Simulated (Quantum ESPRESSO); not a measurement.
# LiVS2: which magnetic order is lowest, part 2 of 2

Aim: find out which collinear order of LiVS2 costs least.

Quantum ESPRESSO 7.5; PBE with U = 3.2 eV on V d (ortho-atomic projectors); plane waves with GBRV 1.5 PBE potentials, no spin-orbit coupling.

So far, absolute magnetization (μB): step 3 (start 2: antiferro q=(0,1/2,0) +−) 4.42.

### 4. Run 3, typed as antiferro q=(0,0,1/2) +−

The cell is doubled to 8 atoms to hold this order.

Input file pw.in:

```
&CONTROL
  calculation = 'scf'
  prefix = 'pwscf'
  outdir = './tmp'
  pseudo_dir = './pseudo'
  disk_io = 'nowf'
/
&SYSTEM
  ibrav = 0
  celldm(1) = 8
  nat = 8
  ntyp = 4
  ecutwfc = 40
  ecutrho = 280
  nbnd = 39
  occupations = 'smearing'
  smearing = 'fd'
  degauss = 0.00367493
  nspin = 2
  starting_magnetization(1) = 0
  starting_magnetization(2) = 0.1538
  starting_magnetization(3) = -0.1538
  starting_magnetization(4) = 0
/
&ELECTRONS
  conv_thr = 1.6d-08
  electron_maxstep = 150
  mixing_beta = 0.3
/
ATOMIC_SPECIES
Li      6.9400 li_pbe_v1.4.uspp.F.UPF
V1     50.9415 v_pbe_v1.4.uspp.F.UPF
V2     50.9415 v_pbe_v1.4.uspp.F.UPF
S      32.0600 s_pbe_v1.4.uspp.F.UPF
CELL_PARAMETERS alat
   0.7984801523841    0.0000000000000    0.0000000000000
  -0.3992400761920    0.6915040963793    0.0000000000000
   0.0000000000000    0.0000000000000    2.8998319813914
ATOMIC_POSITIONS crystal
Li      0.0000000000    0.0000000000    0.2500000000
Li      0.0000000000    0.0000000000    0.7500000000
V1      0.0000000000    0.0000000000    0.0000000000
V2      0.0000000000    0.0000000000    0.5000000000
S       0.3333333333    0.6666666667    0.1175000000
S       0.3333333333    0.6666666667    0.6175000000
S       0.6666666667    0.3333333333    0.3825000000
S       0.6666666667    0.3333333333    0.8825000000
K_POINTS automatic
8 8 2 0 0 0
HUBBARD {ortho-atomic}
U V1-3d 3.2000
U V2-3d 3.2000
```

Command:

```sh
$ OMP_NUM_THREADS=1 mpirun -n 4 pw.x -nk 4 -in pw.in > pw.out
```

What it wrote:

```text
     [... lines left out ...]
Program PWSCF v.7.5 starts
     [... lines left out ...]
     number of atoms/cell      =            8
     [... lines left out ...]
     number of electrons       =        56.00
     number of Kohn-Sham states=           39
     kinetic-energy cutoff     =      40.0000  Ry
     charge density cutoff     =     280.0000  Ry
     scf convergence threshold =      1.6E-08
     [... lines left out ...]
     12 Sym. Ops., with inversion, found
     [... lines left out ...]
     number of k points=    20  Fermi-Dirac smearing, width (Ry)=  0.0037
     [... lines left out ...]
     iteration #150     ecut=    40.00 Ry     beta= 0.30
     [... lines left out ...]
     estimated scf accuracy    <       0.00597813 Ry
     total magnetization       =     0.10 Bohr mag/cell
     absolute magnetization    =     5.53 Bohr mag/cell
     [... lines left out ...]
     convergence NOT achieved after 150 iterations: stopping
[key lines of the parts left out:]
total energy              =    -415.72424392 Ry
```

The job ended after 4.8 min (4 MPI ranks of AMD EPYC 7R43, shared host; peak memory 0.77 GiB).

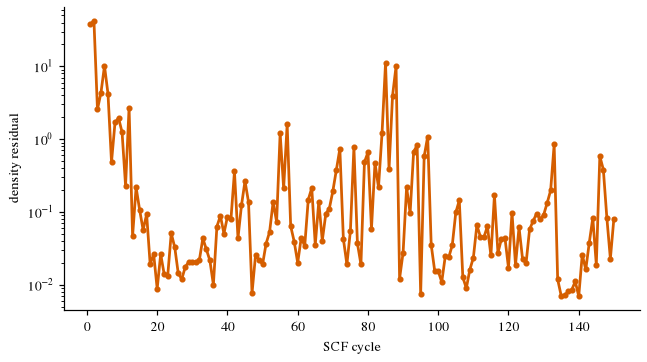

Residual by cycle in this run.

The run stopped without converging, so none of its numbers is a property of the system.

After 150 cycles the residual stands at 0.081, against 0.78 at cycle 76 and a least value of 0.0070. The cap of 150 cycles in the input ended the loop.

### 5. Start 4: no spin polarisation

Input file pw.in:

```
&CONTROL
  calculation = 'scf'
  prefix = 'pwscf'
  outdir = './tmp'
  pseudo_dir = './pseudo'
  disk_io = 'nowf'
/
&SYSTEM
  ibrav = 0
  celldm(1) = 8
  nat = 4
  ntyp = 3
  ecutwfc = 40
  ecutrho = 280
  nbnd = 22
  occupations = 'smearing'
  smearing = 'fd'
  degauss = 0.00367493
/
&ELECTRONS
  conv_thr = 8d-09
  electron_maxstep = 150
  mixing_beta = 0.3
/
ATOMIC_SPECIES
Li      6.9400 li_pbe_v1.4.uspp.F.UPF
V      50.9415 v_pbe_v1.4.uspp.F.UPF
S      32.0600 s_pbe_v1.4.uspp.F.UPF
CELL_PARAMETERS alat
   0.7984801523841    0.0000000000000    0.0000000000000
  -0.3992400761920    0.6915040963793    0.0000000000000
   0.0000000000000    0.0000000000000    1.4499159906957
ATOMIC_POSITIONS crystal
Li      0.0000000000    0.0000000000    0.5000000000
V       0.0000000000    0.0000000000    0.0000000000
S       0.3333333333    0.6666666667    0.2350000000
S       0.6666666667    0.3333333333    0.7650000000
K_POINTS automatic
8 8 4 0 0 0
HUBBARD {ortho-atomic}
U V-3d 3.2000
```

What it wrote:

```text
     [... lines left out ...]
Program PWSCF v.7.5 starts
     [... lines left out ...]
     number of atoms/cell      =            4
     [... lines left out ...]
     number of electrons       =        28.00
     number of Kohn-Sham states=           22
     kinetic-energy cutoff     =      40.0000  Ry
     charge density cutoff     =     280.0000  Ry
     scf convergence threshold =      8.0E-09
     [... lines left out ...]
     12 Sym. Ops., with inversion, found
     [... lines left out ...]
     number of k points=    35  Fermi-Dirac smearing, width (Ry)=  0.0037
     [... lines left out ...]
     iteration # 17     ecut=    40.00 Ry     beta= 0.30
     [... lines left out ...]
     Tr[ns(  2)] =   3.79783
     [... lines left out ...]
     the Fermi energy is     9.2135 ev
!    total energy              =    -207.78736973 Ry
     estimated scf accuracy    <          4.7E-09 Ry
     smearing contrib. (-TS)   =      -0.00129899 Ry
     [... lines left out ...]
     convergence has been achieved in  17 iterations
```

Elapsed: 8.6 s, on 4 MPI ranks; peak memory 0.4 GiB; 33 s of CPU time.

Read from the output:

```yaml
smearing_term_ts: 0.01767 eV
final_state: non-magnetic (no spin polarisation)
```

### 6. Ranking

An order is kept where moments of 0.15 μB or more survive with the typed signs; meshes match where a doubled cell samples the same k points as the first cell.

Orders:

```
                   start        final state  typed order kept  energy over the lowest (meV a seeded atom)  largest site moment (μB)  net moment (μB a cell of the first run)  mesh matched  CPU time (s)
antiferro q=(0,1/2,0) +-  antiferromagnetic               yes                                           0                     1.728                                        0           yes         520.3
    no spin polarisation       non-magnetic                 -                                        1433                         0                                        0           yes         33.18
```

### 7. Occupations of the corrected shells in the lowest state

Occupations of the Hubbard shells:

```
block  type  shell  spin  electrons             occupation numbers
    3    V1     3d    up      2.831  0.158 0.361 0.378 0.958 0.977
    3    V1     3d  down     0.7814  0.069 0.070 0.087 0.269 0.286
    4    V2     3d    up     0.7814  0.069 0.070 0.087 0.269 0.286
    4    V2     3d  down      2.831  0.157 0.361 0.378 0.958 0.977
```

### 8. Results

* lowest state found: antiferromagnetic (from antiferro q=(0,1/2,0) +-)
* largest site moment: 1.73 μB
* state without moments (under the same U): 1433 meV a seeded atom higher

In words: Under a U the spinless run pays the Hubbard penalty of a partly filled shell, so its energy overstates what forming the moments gains. This is the lowest of 2 collinear or spinless starts, no proof of the ground state. 2 further starts did not converge. In another run degenerate orbitals of a corrected shell are partly filled, so under the U its energy may be too high.

[Logs and program files are shortened in this print: banners, set-up blocks, solver, clock and traceback lines can be left out without a mark of their own.]

[Logs are printed without paths, hosts, clocks, repeated set-up lines and the standing remarks that a program may print on its own settings, such as how far it seeks lower states.]

[Hosts, paths, dates, database ids (printed as entryN), source tags and the programs' standing remarks are cut or masked in the printed files.]

[Where a cell is said to come from a database of computed structures, the database is the Materials Project.]
